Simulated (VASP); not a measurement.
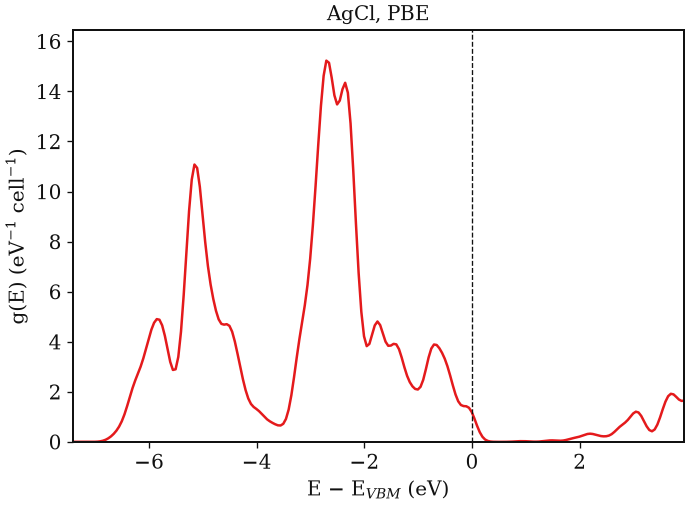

Density of states. Energies are counted from the top of the valence band. The curve is built from the levels of the k mesh with Gaussians 0.3 eV wide, which also blur the band edges.

Structure: AgCl, space group I4/mmm (No. 139), 4 atoms in the cell, hydrostatic strain −5.1%.

Computed with VASP 6.6.1: DFT, PBE, plane waves, PAW, 6×6×6 k mesh.

**Metal or insulator, going by the density of states?**

There is a gap; over the k points computed it is 0.93 eV (indirect; the smallest direct gap is 3.18 eV).

**How wide is the upper valence band?**

The upper group of valence states starts about 6.7 eV under the valence-band top, with a gap beneath it; it holds about 32 electrons a cell.

**Where is the tallest peak of the filled states in the window?**

Within the window shown, the tallest peak of the filled states lies 2.7 eV under the valence-band top, at about 15 states per eV and cell.

The cell is at 13 GPa in this functional.

The PBE single point behind this (4 atoms in its input) took 94 s (wall time) on one MPI rank of Intel Xeon Platinum 8488C. Launch command: `mpirun -np 1 vasp_std`. The host was shared with other jobs, which can slow a run.
